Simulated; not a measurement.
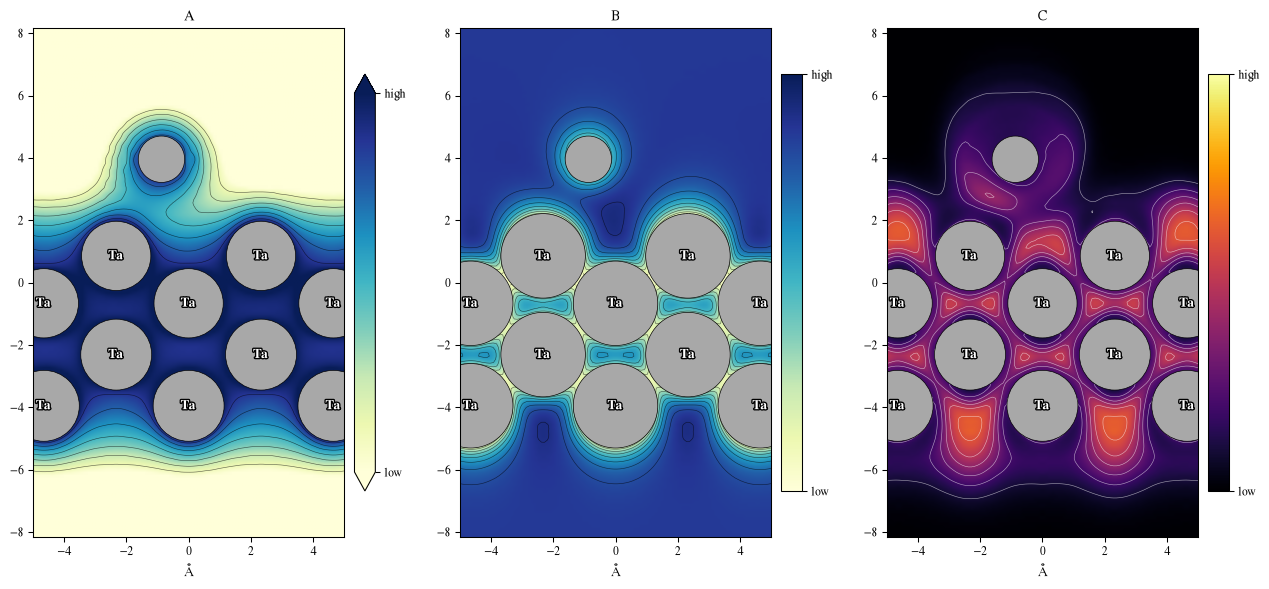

Ta16Cu (slab): 3 fields on the (11̄0) plane of the calculation cell, a cut from vacuum to vacuum, with unlabelled colour scales. Grey discs cover the atomic cores.

A point of a scan over the structure, not its minimum; not relaxed (largest force 1.5 eV/Å); computed without spin polarisation; PAW files of the earlier set (soft_1).

Method: DFT PBE+D3(BJ), scalar-relativistic, plane waves, PAW.

```xyz
17
Lattice="6.5700 0.0000 0.0000 0.0000 6.5700 0.0000 0.0000 0.0000 21.9099" Properties=species:S:1:pos:R:3 pbc="T T T"
Ta    1.6425    1.6425    4.0001
Ta    1.6425    4.9275    4.0001
Ta    4.9275    1.6425    4.0001
Ta    4.9275    4.9275    4.0001
Ta    0.0000    0.0000    5.6425
Ta    0.0000    3.2850    5.6425
Ta    3.2850    0.0000    5.6425
Ta    3.2850    3.2850    5.6425
Ta    1.6425    1.6425    7.2883
Ta    1.6425    4.9275    7.2883
Ta    4.9275    1.6425    7.2883
Ta    4.9275    4.9275    7.2883
Ta    0.0000    0.0000    8.8100
Ta    0.0000    3.2850    8.8100
Ta    3.2850    0.0000    8.8100
Ta    3.2850    3.2850    8.8100
Cu    0.4106    1.6425   11.9100
```

Question: The panels show electron localisation function, electrostatic potential energy of an electron and valence pseudo-density in some order. Assign them.

Answer: Panel A: valence pseudo-density. Panel B: electrostatic potential energy of an electron (low next to the atoms, rising into the space between them). Panel C: electron localisation function. From the grid: Ta–Ta (2.84 Å): the density is about 0.32 e/Å³ at the midpoint; the ELF is about 0.30 at the midpoint.

Timing: the PBE+D3(BJ) single point behind this (17 atoms in its input) needed 2.1 min on 4 threads of Arm Neoverse V1, with a peak memory of 2.8 GiB. Command: `dft run input.yaml --threads 4 --pin off --max-ram 12288MiB --backend cpu --events-out ev --progress --plain --runs-dir out`. The host was shared, so the time is rough. The program was a development build.
